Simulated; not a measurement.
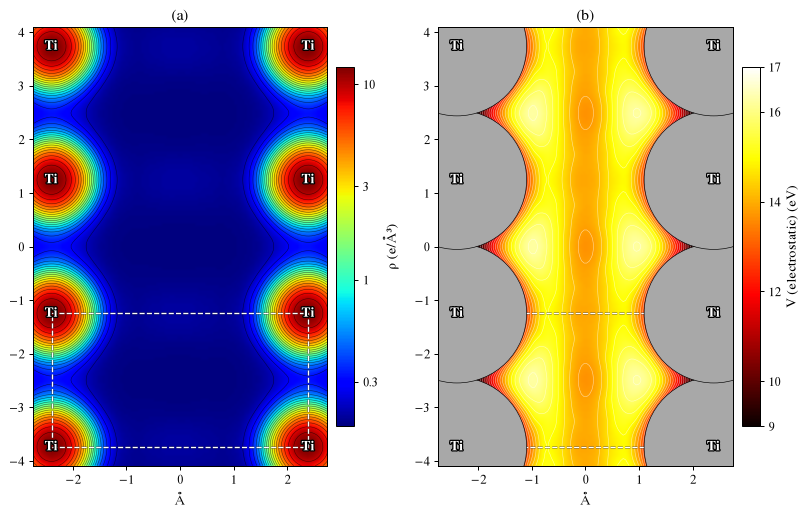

Figure. Ti. (a) valence pseudo-density; (b) electrostatic potential energy of an electron on the (100) plane of the conventional cell. Grey discs cover the atomic cores in the potential map.

Space group P6/mmm; a point of a scan over the structure, not its minimum; a structure from a database of computed crystals, not necessarily the ambient phase; computed pressure about 5 GPa in this cell; computed without spin polarisation; PAW files of the earlier set (soft_1).

These are results of an electronic-structure code, DFT PBE, scalar-relativistic, plane waves, PAW, not measurements.

### Read the bonding off the picture.

Atoms in the plane: Ti. Ti–Ti (2.49 Å): ρ is about 0.32 e/Å³ halfway. Between the atoms the lowest density in this plane is 0.18 e/Å³. Outside the cores the potential energy rises away from the atoms and is highest about 1.7 Å from the nearest atoms; its zero is arbitrary.

Cost: a run of the PBE single point behind this (3 atoms in its input) took 14 s (wall time) on 2 threads of Arm Neoverse N1, with a peak memory of 0.44 GiB. The host was shared, and the program was a development build.
